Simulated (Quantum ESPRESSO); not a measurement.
# How phonons limit the conductivity of Li

Li in the cubic space group Im3̄m, a = 3.363 Å. Computed with LDA in Quantum ESPRESSO: phonons by linear response on 6 × 6 × 6 wavevectors and couplings interpolated to a 48 × 48 × 48 mesh.

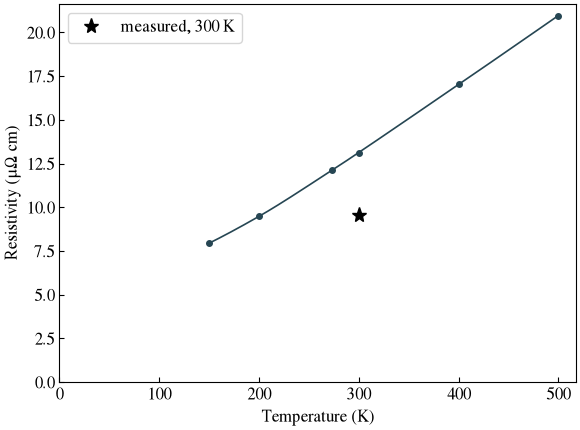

At 300 K scattering by phonons gives 13.1 μΩ cm. The measured resistivity of Li is 9.55 μΩ cm, so the calculation is 37 % too high. Above room temperature the resistivity rises as T to the power 0.92, almost in proportion to T. Impurities, defects and surfaces, which add to the resistivity of a real sample, are left out.

Wall times in the study that this comes from, which may hold more runs than are used here (LDA, Li, 1 atom, cutoff 1006.8 eV), all on 16 MPI ranks of Arm Neoverse V2, shared host:

| program | run | k-mesh | q-mesh | fine q-mesh | dense mesh | wall time |
| --- | --- | --- | --- | --- | --- | --- |
| Quantum ESPRESSO's pw.x | SCF | 18×18×18 | – | – | – | 1.6 s |
| Quantum ESPRESSO's ph.x | phonons by linear response | 18×18×18 | 6×6×6 | – | – | 6.4 min |
| Quantum ESPRESSO's epw.x | resistivity from the Boltzmann equation | 12×12×12 | 6×6×6 | 24×24×24 | 48×48×48 | 12 min |

Each time is that of one step. Some steps read the files of earlier runs, which need not all be listed here.

[This study's Quantum ESPRESSO runs used version 7.5.]
